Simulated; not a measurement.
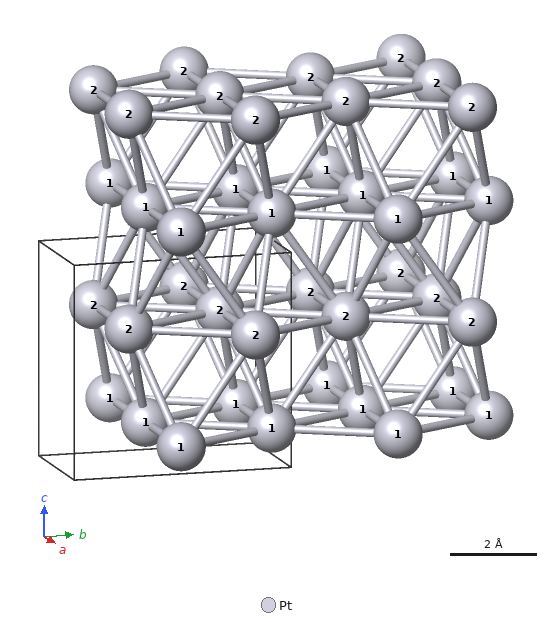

**Figure 1.** The structure (ball-and-stick view of the cell 2 times as large as that of the calculation, set on its symmetry axes, repeated 2 × 2 × 2, seen slightly off an axis; atoms are numbered from 1 in the order of the input). Near neighbours in the crystal (not all of them lie inside the picture): Pt has 12 Pt at 2.96 to 3.13 Å.

## Single-point calculation, with input and output: Pt

The run: single-point calculation of Pt (Cmcm, 2 atoms in the cell). Method and program: DFT PBEsol, scalar-relativistic, plane waves, PAW, no spin polarisation.

The structure was made by swapping elements on the sites of another compound; it need not be a known phase. It belongs to a series of runs on one base structure; here: Au replaced by Pt, lengths x 1.000, a random strain and shift of atoms within the space group. Figures and captions count atoms from 1; the log counts them from 0 in places.

**Input**
```yaml
crystal:
  lattice:
    - [1.4797867245, -2.6392564416, 0.0]
    - [1.4797867245, 2.6392564416, 0.0]
    - [0.0, 0.0, 5.1215827674]
  atoms:
    - { symbol: Pt, position: [0.6711966684, 0.3288033316, 0.25] }
    - { symbol: Pt, position: [0.3288033316, 0.6711966684, 0.75] }
basis:
  ecutwfc: 420
kpoints:
  mp_grid: { grid: [8, 8, 4] }
hamiltonian:
  xc: pbesol
scf:
  occupations: { method: gaussian, width: 0.1 }
output:
  forces: true
  stress: true
  eigenvalues: true
```

Launch command:
```bash
dft run input.yaml --threads 1 --pin off --max-ram 1331MiB --backend cpu --events-out ev --progress --plain --runs-dir out
```

**What the program printed**
```
Engine: dft, x86_64-unknown-linux-gnu
Pseudopotentials: kind: paw
Pseudopotential: Pt, paw, valence charge 18, recommended cutoff 420 eV (normal), Pt.paw
Functional definition: PBEsol
  exchange = pbesol_x
  correlation = pbesol_c
Crystal: 2 atoms, lattice volume = 40.005 Å³
Basis set: ecut = 420 eV, 765 PW (Γ), exchange–correlation on 48×48×72 points (8 copies of the dense FFT grid, shifted against one another)
Bands: 22, of which v1, the nominal top of the filled ones, is band 18 counted from 1 (17 counted from 0)
Symmetry: 8 space group operations
Space group: Cmcm (ITA 63), of the structure as read, at distance tolerance 3.4e-5 Å
k-points: 63 of 256
Non-local potential: Pt, projectors of the file, l = 0: 3, l = 1: 2, l = 2: 2, l = 3: 1
PAW form: soft (Blöchl's): semilocal exchange-correlation on the pseudo side does not see the compensation charge
PAW frozen core: Pt, regenerated for the run's functional, and the local potential with it (the file was generated under x = pbe(κ = 0.804, μ = 0.2195149727645171), c = pbe(β = 0.06672455060314922))
PAW one-centre angular grid: Pt, 590 points (default); XC on 64 Gauss nodes
Initial density: superposition of atomic densities (neutral atoms: chi_scale 0, normalization atom), corrected by the library's trained network
Initial wavefunctions: pseudopotential atomic-orbital guess
Functional: x = pbesol(κ = 0.804, μ = 0.12345679012345678), c = pbesol(β = 0.046)
SCF iter   1: F=—  HF=-24765.981779 eV  |F-HF|=—  |Δ(HF+E_count)|=         —  Δρ=8.89e-3  dr2=2.65e-2  ethr=1.77e-3  ⟨swp⟩=4.8  Hψ=5192  notcnv=0
preconditioner: auto → Kerker (q_TF=auto, 2.681 Å⁻¹)  [metal: Δε(μ)=0.003 eV  Ē_g=7.059 eV  σ=0.100 eV  W_gap=0.01  n_scr=14 (ndim 8)  ℏωp=26.3 eV  f_vac=0.000  D(μ)=6.12/eV (n_scr^D=98)]
SCF iter   2: F=—  HF=-24765.976564 eV  |F-HF|=—  |Δ(HF+E_count)|=   5.22e-3  Δρ=4.15e-3  dr2=6.04e-3  ethr=7.36e-5  ⟨swp⟩=2.0  Hψ=2387  notcnv=0
SCF iter   3: F=—  HF=-24765.974871 eV  |F-HF|=—  |Δ(HF+E_count)|=   1.69e-3  Δρ=7.01e-4  dr2=1.32e-4  ethr=1.68e-5  ⟨swp⟩=2.0  Hψ=1941  notcnv=0
SCF iter   4: F=—  HF=-24765.974880 eV  |F-HF|=—  |Δ(HF+E_count)|=   8.51e-6  Δρ=1.27e-4  dr2=6.01e-6  ethr=3.66e-7  ⟨swp⟩=2.1  Hψ=2203  notcnv=0
SCF iter   5: F=—  HF=-24765.974883 eV  |F-HF|=—  |Δ(HF+E_count)|=   2.73e-6  Δρ=3.91e-5  dr2=5.17e-7  ethr=1.67e-8  ⟨swp⟩=1.4  Hψ=1646  notcnv=0
SCF iter   6: F=-24765.974883 eV  HF=-24765.974883 eV  |F-HF|=1.50e-9  |Δ(HF+E_count)|=   2.84e-9  Δρ=9.41e-6  dr2=2.84e-8  ethr=2.78e-10  ⟨swp⟩=4.1  Hψ=4638  notcnv=0
SCF 1 converged in 6 iterations: F = -24765.974883 eV  dr2 = 2.84e-8
  greatest PAW one-centre occupation: 1.000 electrons in one spin orbital (limit 2), on the Pt atom at site 1 (counted from 0), in its partial waves of l = 0
SCF converged after 6 iterations
Free energy (F): -24765.974883 eV
Harris-Foulkes:  -24765.974883 eV  (|F-HF|=1.50e-9)
Internal energy: -24765.943491 eV  (E = F + TS)
E sigma→0 (E₀):  -24765.959187 eV
Entropy (-TS):   -0.031391 eV (-15.696 meV/atom)
Fermi energy:    15.597260 eV
--- Per-component energies (eV) ---
  E_band       = -495.559214
  E_kinetic    = 1261.526797
  E_local      = -3667.824654  (includes V_loc(G=0)·N_el)
  E_nonlocal   = 407.797352
  E_hartree    = 1339.286875
  E_xc         = -513.167134
  E_vxc        = -594.819568  (∫ρ·V_xc dr)
  E_paw        = -18632.101832  (= ΣΔE_a)
  E_vpaw       = -580.808521  (= ΣTr[D̂ρ^β])
  E_aug_tail   = 0.000389  (compensation charges beyond the density's cutoff)
  E_ewald      = -4962.035247
  E_core_change = 0.573962  (= ΣΔE_core)
  E_smearing   = -0.031391  (= −TS)
  E_closure    = -0.000000  (closes the sum)
  Σ components = -24765.974883   (vs F -24765.974883, Δ=0.00e0)
--- Forces (eV/Å), atoms counted from 1 ---
  atom   1  Pt     0.00000000    -0.06371310     0.00000000
  atom   2  Pt     0.00000000     0.06371310     0.00000000
  max |Σ_I F_I| component: 0.00e0 eV/Å
--- Stress (GPa, compression-positive) ---
      -36.838088       0.000000       0.000000
        0.000000     -37.885410       0.000000
        0.000000       0.000000     -34.229599
  P = ⅓ Tr σ = -36.3177 GPa (-363.177 kbar)
--- Band table (eV; the first three rows and the last of 63) ---
  k-point 0: bands = ["-82.0219", "-82.0159", "-36.1708", "-36.1517", "-36.1312", "-36.1162", "-36.1002", "-36.0346", "8.1235", "10.5953", "13.0154", "13.1494", "13.3878", "13.4775", "13.7491", "14.2989", "14.3638", "15.3695", "15.5452", "15.8975", "19.1455", "30.6239"]
  k-point 1: bands = ["-82.0210", "-82.0167", "-36.1511", "-36.1487", "-36.1342", "-36.1139", "-36.1024", "-36.0546", "8.5572", "10.4465", "12.9325", "13.1021", "13.2858", "13.4246", "13.6436", "14.1540", "14.5774", "14.6192", "15.3113", "15.4356", "21.8764", "29.5451"]
  k-point 2: bands = ["-82.0189", "-82.0189", "-36.1415", "-36.1415", "-36.1098", "-36.1098", "-36.1014", "-36.1014", "9.6338", "9.6338", "12.9851", "12.9851", "13.1287", "13.1287", "13.4689", "13.4689", "15.0458", "15.0458", "15.0766", "15.0766", "26.1731", "26.1731"]
  k-point 62: bands = ["-82.0132", "-82.0132", "-36.2464", "-36.2464", "-36.1725", "-36.1725", "-36.0811", "-36.0811", "11.0410", "11.0410", "12.1085", "12.1085", "14.4599", "14.4599", "15.0475", "15.0475", "15.7922", "15.7922", "17.4135", "17.4135", "20.1582", "20.1582"]
```

**Key numbers**

- outcome: converged
- space group (tolerance 0.01 Å): Cmcm (63)
- electrons treated: 36
- free energy: −24765.9749 eV
- Fermi energy: 15.597 eV
- gap on the k-point mesh: none (metallic)
- pressure: −36.32 GPa
- largest force (length of the vector): 0.064 eV/Å
- hardware: 1 thread of an x86-64 CPU, shared host
- wall time: 4.3 s
- peak memory: 0.35 GiB

**Notes**

Spin–orbit coupling is left out, which matters for Pt. The cell is under a tension of 36 GPa at this level, so it is not at its equilibrium volume.
